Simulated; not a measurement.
# C4H4F2: one molecule under many settings

How do the results and run time of C4H4F2 respond when the settings are drawn wide?

The runs use an electronic-structure code, Gaussian basis; the settings change from run to run.

### Step 1. The molecule

An earlier PBE0-D4 in a triple-zeta def2 set relaxation fixed the geometry.

10 atoms, charge 0, spin multiplicity 1.

Atoms are counted from 1 here; the program's logs count them from 0.

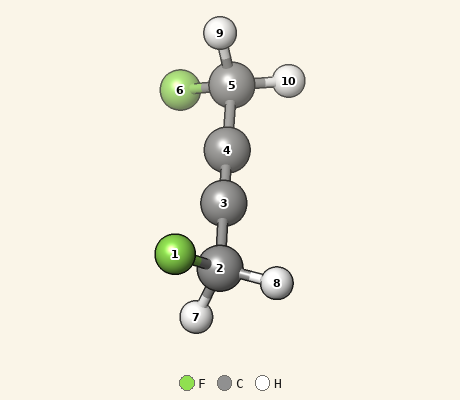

The geometry (fluorine green, carbon grey, hydrogen white); atoms are numbered from 1 in the order of the file.

### Step 2. SPW92/pcseg-2

Set apart from the defaults: atoms shaken by 0.08 Å.

File in.yaml:

```yaml
crystal:
  periodic: [false, false, false]
  atoms:
    - {symbol: F, position_ang: [1.060258, 0.233720, -2.526458]}
    - {symbol: C, position_ang: [-0.125832, 0.749089, -1.880464]}
    - {symbol: C, position_ang: [-0.112122, 0.181166, -0.592816]}
    - {symbol: C, position_ang: [-0.029490, -0.077742, 0.493287]}
    - {symbol: C, position_ang: [-0.089216, -0.530711, 1.944325]}
    - {symbol: F, position_ang: [-0.653393, -1.836969, 2.208858]}
    - {symbol: H, position_ang: [-0.729149, 0.359333, -2.509013]}
    - {symbol: H, position_ang: [-0.153298, 1.535318, -1.977996]}
    - {symbol: H, position_ang: [1.063780, -0.791317, 2.464069]}
    - {symbol: H, position_ang: [-0.429144, 0.222891, 2.594045]}
basis:
  gaussian: {orbitals: pcseg-2}
hamiltonian: {xc: {name: SPW92}}
output: {forces: true}
```

Command:

```
$ dft run in.yaml --threads 4 --pin off --events-out ev --progress --plain --max-ram 10444MiB
```

Log, cut to the lines that bear on the results:

```text
Functional definition: SPW92
  name "SPW92"
  cite "Dirac, Proc. Camb. Phil. Soc. 26, 376 (1930) doi:10.1017/S0305004100016108"
  cite "Slater, Phys. Rev. 81, 385 (1951) doi:10.1103/PhysRev.81.385"
  cite "Perdew & Wang, Phys. Rev. B 45, 13244 (1992) doi:10.1103/PhysRevB.45.13244"
[...]
1158 factors; their error is unknown
[...]
mean field -9569.80530637 eV, -351.6838583623 hartree, gradient 1.2e-5 eV, S^2 0.000000; 0 other end points of the search recorded, 0 dependent functions left out
[...]
reference -9569.80534809 eV, -351.6838598952 hartree; 23, 23 occupied and 213, 213 virtual orbitals, 1158 factors
Total energy: -9569.80534809 eV, -351.6838598952 hartree
Atom 0 at     1.060258     0.233720    -2.526458 Å, force     0.313096     0.775485     0.120161 eV/Å
Atom 1 at    -0.125832     0.749089    -1.880464 Å, force     6.023170   -23.945473     4.943640 eV/Å
Atom 2 at    -0.112122     0.181166    -0.592816 Å, force    -1.069017     3.621720    -9.972280 eV/Å
Atom 3 at    -0.029490    -0.077742     0.493287 Å, force     0.152209    -4.423859    13.913514 eV/Å
Atom 4 at    -0.089216    -0.530711     1.944325 Å, force     4.424325    -3.101336    -0.939302 eV/Å
Atom 5 at    -0.653393    -1.836969     2.208858 Å, force    -0.106124     2.210592    -0.887148 eV/Å
Atom 6 at    -0.729149     0.359333    -2.509013 Å, force    -5.486808    -2.959875    -3.940601 eV/Å
Atom 7 at    -0.153298     1.535318    -1.977996 Å, force    -0.363837    25.664845    -2.315218 eV/Å
Atom 8 at     1.063780    -0.791317     2.464069 Å, force    -2.546438     1.153933    -1.880485 eV/Å
Atom 9 at    -0.429144     0.222891     2.594045 Å, force    -1.340575     1.003967     0.957717 eV/Å
Dipole moment:    -0.209047     0.518735     0.127703 e Å
```

It took 1.1 s on 4 threads of Arm Neoverse V2, shared host.

Largest force 25.772 eV/Å, dipole 2.76 D.

### Step 3. wB97/cc-pVDZ

Set apart from the defaults: a point charge of 2.00 e beside it.

File in.yaml:

```yaml
crystal:
  periodic: [false, false, false]
  atoms:
    - {symbol: F, position_ang: [1.126034, 0.310946, -2.613284]}
    - {symbol: C, position_ang: [-0.035455, 0.641589, -1.943904]}
    - {symbol: C, position_ang: [-0.003388, 0.200724, -0.564549]}
    - {symbol: C, position_ang: [0.003858, -0.163970, 0.580198]}
    - {symbol: C, position_ang: [0.030619, -0.589404, 1.964502]}
    - {symbol: F, position_ang: [-0.598906, -1.806041, 2.137547]}
    - {symbol: H, position_ang: [-0.874149, 0.172819, -2.468201]}
    - {symbol: H, position_ang: [-0.155343, 1.728400, -1.993212]}
    - {symbol: H, position_ang: [1.065616, -0.691604, 2.305643]}
    - {symbol: H, position_ang: [-0.475786, 0.145438, 2.598162]}
basis:
  gaussian: {orbitals: cc-pVDZ, point_charges: [{charge: 2.00, position_ang: [4.025, -0.106, -0.136]}]}
hamiltonian: {xc: {name: wB97}}
output: {forces: true}
```

Launched as before.

Log, cut to the lines that bear on the results:

```text
Functional definition: wB97
  name "wB97"
  cite "Chai & Head-Gordon, J. Chem. Phys. 128, 084106 (2008) doi:10.1063/1.2834918"
  cite "Becke, J. Chem. Phys. 107, 8554 (1997) doi:10.1063/1.475007"
[...]
  # The coefficients of nought are those of the uniform gas.
[...]
      + integral(e_c_pw_opposite_spin*poly(b97_u_opposite, 1, cos1, cos2, cos3, cos4))
1224 factors; their error is unknown
348 factors; integrals over basis functions are off by at most 1.1e-5 eV
[...]
mean field -9643.76020552 eV, -354.4016507774 hartree, gradient 3.5e-5 eV, S^2 0.000000; 0 other end points of the search recorded, 0 dependent functions left out
[...]
reference -9643.76019795 eV, -354.4016504992 hartree; 23, 23 occupied and 81, 81 virtual orbitals, 1224 factors
Total energy: -9643.76019795 eV, -354.4016504992 hartree
Atom 0 at     1.126034     0.310946    -2.613284 Å, force     1.131129    -0.293751    -0.023180 eV/Å
Atom 1 at    -0.035455     0.641589    -1.943904 Å, force    -0.915053     0.413628    -0.407722 eV/Å
Atom 2 at    -0.003388     0.200724    -0.564549 Å, force     0.431644     0.076547    -0.647940 eV/Å
Atom 3 at     0.003858    -0.163970     0.580198 Å, force     0.275840    -0.100416     0.534744 eV/Å
Atom 4 at     0.030619    -0.589404     1.964502 Å, force    -0.771804    -0.694079     0.656853 eV/Å
Atom 5 at    -0.598906    -1.806041     2.137547 Å, force     0.239471     0.138497    -0.156844 eV/Å
Atom 6 at    -0.874149     0.172819    -2.468201 Å, force    -0.232792    -0.084350    -0.077145 eV/Å
Atom 7 at    -0.155343     1.728400    -1.993212 Å, force    -0.105062     0.274755    -0.028744 eV/Å
Atom 8 at     1.065616    -0.691604     2.305643 Å, force     0.405678     0.016867     0.251153 eV/Å
Atom 9 at    -0.475786     0.145438     2.598162 Å, force    -0.044815     0.277907     0.143284 eV/Å
Dipole moment:    -0.523118     0.406636     0.148767 e Å
```

It took 2 s on 4 threads of Arm Neoverse V2, shared host.

Largest force 1.228 eV/Å, dipole 3.26 D.

### Step 4. wB97X-V/STO-3G

This run has charge -1, multiplicity 2.

in.yaml: that of step 3 with these lines changed.

```diff
@@ -14,4 +14,5 @@
 basis:
-  gaussian: {orbitals: cc-pVDZ, point_charges: [{charge: 2.00, position_ang: [4.025, -0.106, -0.136]}]}
-hamiltonian: {xc: {name: wB97}}
-output: {forces: true}
+  gaussian: {orbitals: STO-3G}
+total_charge: -1
+magnetization: {spin_polarized: true, initial_magnetization: 1}
+hamiltonian: {xc: {name: wB97X-V}}
```

Same command.

Log, cut to the lines that bear on the results:

```text
Functional definition: wB97X-V
  name "wB97X-V"
  cite "Mardirossian & Head-Gordon, Phys. Chem. Chem. Phys. 16, 9904 (2014) doi:10.1039/C3CP54374A"
  cite "Becke, J. Chem. Phys. 107, 8554 (1997) doi:10.1063/1.475007"
  cite "Vydrov & Van Voorhis, J. Chem. Phys. 133, 244103 (2010) doi:10.1063/1.3521275"
[...]
      + integral(e_c_pw_opposite_spin*poly(b97_u_opposite, cos0, cos1)) + vv10(b, c)
490 factors; integrals over basis functions are off by at most 3.5e-5 eV
154 factors; integrals over basis functions are off by at most 1.1e-6 eV
[...]
mean field -9504.24576814 eV, -349.2745897699 hartree, gradient 5.2e-6 eV, S^2 0.752018; 2 other end points of the search recorded, 0 dependent functions left out
reference -9504.24576714 eV, -349.2745897332 hartree; 24, 23 occupied and 10, 11 virtual orbitals, 490 factors
Total energy: -9504.24576714 eV, -349.2745897332 hartree
```

Run time: 4 s. Hardware: 4 threads of Arm Neoverse V2, shared host.

⟨S²⟩ 0.752.

### Step 5. B2PLYP/6-31++G**

Set apart from the defaults: charge -1, multiplicity 2, atoms shaken by 0.15 Å.

File in.yaml:

```yaml
crystal:
  periodic: [false, false, false]
  atoms:
    - {symbol: F, position_ang: [0.880905, 0.388265, -2.839755]}
    - {symbol: C, position_ang: [0.147769, 0.669428, -1.676361]}
    - {symbol: C, position_ang: [-0.024627, 0.333862, -0.495225]}
    - {symbol: C, position_ang: [0.160373, -0.139809, 0.656381]}
    - {symbol: C, position_ang: [0.031432, -0.601976, 1.751603]}
    - {symbol: F, position_ang: [-0.334105, -1.723814, 1.975245]}
    - {symbol: H, position_ang: [-0.847961, 0.374788, -2.453999]}
    - {symbol: H, position_ang: [-0.321933, 1.783691, -1.878942]}
    - {symbol: H, position_ang: [1.090684, -0.786385, 2.379669]}
    - {symbol: H, position_ang: [-0.743635, 0.105998, 2.646158]}
basis:
  gaussian: {orbitals: "6-31++G**"}
total_charge: -1
magnetization: {spin_polarized: true, initial_magnetization: 1}
hamiltonian: {xc: {name: B2PLYP}}
output: {forces: true}
```

The command is unchanged.

Log, cut to the lines that bear on the results:

```text
Functional definition: B2PLYP
  name "B2PLYP"
  cite "Grimme, J. Chem. Phys. 124, 034108 (2006) doi:10.1063/1.2148954"
  cite "Becke, Phys. Rev. A 38, 3098 (1988) doi:10.1103/PhysRevA.38.3098"
  cite "Lee, Yang & Parr, Phys. Rev. B 37, 785 (1988) doi:10.1103/PhysRevB.37.785"
[...]
1199 factors; integrals over basis functions are off by at most 9.8e-4 eV
[...]
mean field -9620.56882214 eV, -353.5493831578 hartree, gradient 6.6e-6 eV, S^2 0.772994; 4 other end points of the search recorded, 0 dependent functions left out
6 core orbitals not correlated: weight in the atoms' cores, before any rotation towards them, 1.000 or more for the frozen orbitals, at most 0.000 for the correlated occupied ones
reference -9620.56900516 eV, -353.5493898838 hartree; 18, 17 occupied and 114, 115 virtual orbitals, 1199 factors
second order -30.76440340 eV of doubles, -0.00000000 eV of singles
[...]
Atom 0 at     0.880905     0.388265    -2.839755 Å, force     4.013918    -0.831912    -1.459151 eV/Å
Atom 1 at     0.147769     0.669428    -1.676361 Å, force    -6.922334     6.081492   -10.652330 eV/Å
Atom 2 at    -0.024627     0.333862    -0.495225 Å, force     0.512304    -3.084576     8.224864 eV/Å
Atom 3 at     0.160373    -0.139809     0.656381 Å, force     1.085050     5.750119   -13.770905 eV/Å
Atom 4 at     0.031432    -0.601976     1.751603 Å, force     3.989808     4.985421    15.594207 eV/Å
Atom 5 at    -0.334105    -1.723814     1.975245 Å, force    -5.781736   -13.085283     1.119651 eV/Å
Atom 6 at    -0.847961     0.374788    -2.453999 Å, force     0.382634    -0.165312     2.122351 eV/Å
Atom 7 at    -0.321933     1.783691    -1.878942 Å, force     2.068748    -1.459872     0.573324 eV/Å
Atom 8 at     1.090684    -0.786385     2.379669 Å, force    -0.649002     2.198947    -0.469134 eV/Å
Atom 9 at    -0.743635     0.105998     2.646158 Å, force     1.300611    -0.389023    -1.282876 eV/Å
Dipole moment:     0.101230    -0.177784    -0.048542 e Å
```

It took 14 s on 4 threads of Arm Neoverse V2, shared host; peak memory 0.81 GiB.

Largest force 16.851 eV/Å, ⟨S²⟩ 0.773.

[end of part 1 of 2]
